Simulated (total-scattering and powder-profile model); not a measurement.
# InCl: the same powder, randomly packed and textured

InCl in the orthorhombic space group Cmc2₁, a = 4.411 Å, b = 12.440 Å and c = 4.544 Å (computed by DFT). The lines were simulated for Cu Kα₁ and Kα₂ radiation, once for crystallites that point in all directions alike and once for a sample with a preferred orientation. Lines that stand closer than their width are drawn as one, and each pattern is scaled to its own strongest.

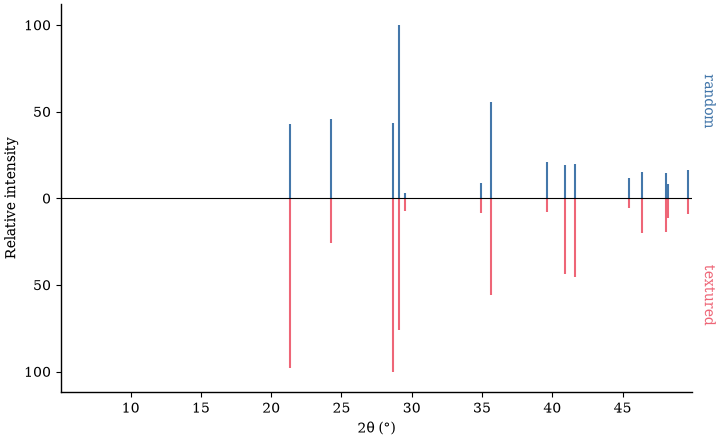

The clearest sign is the peak at 28.7°, (040): 44 % of the strongest in the random powder, 100 % in the textured one. The texture follows the March–Dollase function with parameter 1.5, over 1: crystallites lie mostly with (001) planes standing on the sample's surface, as needles do, and reflections of planes near to (001) lose. Positions don't change, so such a pattern still fits the lattice but not the intensities that the structure alone would give. The run says nothing on whether this crystal structure is the stable one.
